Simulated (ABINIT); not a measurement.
# Sr: how the functional changes the phonons

Strontium (Sr) in the cubic space group Fm3̄m. Each set was computed in ABINIT at the lattice constants that its functional gives at zero pressure. Both runs share their settings: phonons by linear response on a 4 × 4 × 4 mesh of wavevectors (a plane-wave cutoff of 762 eV and 8 × 8 × 8 k-points).

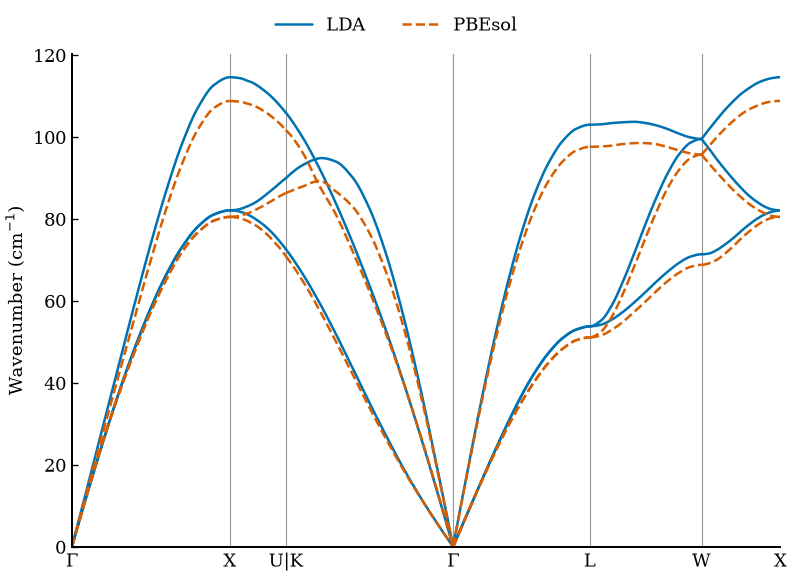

| functional | lattice constants | highest frequency on the path |
| --- | --- | --- |
| LDA | a = 5.783 Å | 115 cm⁻¹ |
| PBEsol | a = 5.911 Å | 109 cm⁻¹ |

The larger the cell, the lower the top of the spectrum: from LDA to PBEsol the volume grows by 6.8 % and the highest frequency falls by 5.1 %. At X the lowest branch lies at 82.1 cm⁻¹ (LDA) and 80.5 cm⁻¹ (PBEsol).

Wall times in the study that this comes from, which may hold more runs than are used here (ABINIT, Sr, 1 atom, k-mesh 8×8×8, cutoff 28 Ha), on shared hosts:

| run | level | q-mesh | hardware | wall time |
| --- | --- | --- | --- | --- |
| single point | LDA | – | 4 MPI ranks of Arm Neoverse V2 | 7.2 s |
| phonons by linear response | LDA | 4×4×4 | 4 MPI ranks of Arm Neoverse V2 | 18 min |
| single point | PBEsol | – | 4 MPI ranks of Arm Neoverse V2 | 7.2 s |
| phonons by linear response | PBEsol | 4×4×4 | 4 MPI ranks of Arm Neoverse V2 | 19 min |
| phonon dispersion | PBEsol | 4×4×4 | 1 thread of Arm Neoverse V2 | 0.53 s |

Each time is that of one step. Some steps read the files of earlier runs, which need not all be listed here.
